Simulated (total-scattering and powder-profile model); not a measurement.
# GeS: G(r) from the crystal structure

GeS (space group Pnma, No. 62), with a = 10.481 Å, b = 3.646 Å and c = 4.299 Å. G(r) = 4πr(ρ(r) − ρ₀) was simulated for X-rays from the atoms' positions and thermal motion, cut at Q = 27 Å⁻¹ as a measurement would be.

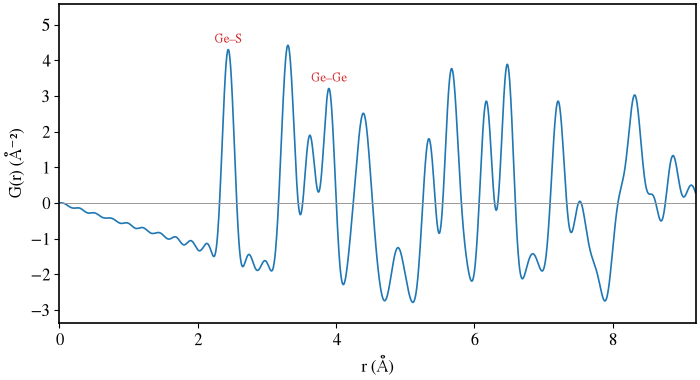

Ge–S pairs make the first peak, at 2.44 Å. In the structure Ge has three S neighbours at 2.44 Å. Next come Ge–S pairs at 3.28 Å and Ge–Ge pairs at 3.33 Å. With X-rays a pair counts by the product of its electrons: Ge–Ge weighs 4.0 times as much as S–S. Below the first distance there are no pairs, so G(r) falls along −4πρ₀r, here with ρ₀ = 0.049 atoms/Å³; the ripples on that line and between the peaks come from the cut at Q = 27 Å⁻¹.

| pair | distance (Å) | neighbours per first atom |
| --- | --- | --- |
| Ge–S | 2.44 | 3 |
| Ge–S | 3.28 | 3 |
| Ge–Ge | 3.33 | 2 |
| S–S | 3.51 | 4 |
| S–S | 3.64 | 4 |
| Ge–Ge | 3.65 | 2 |
| Ge–Ge | 3.89 | 4 |
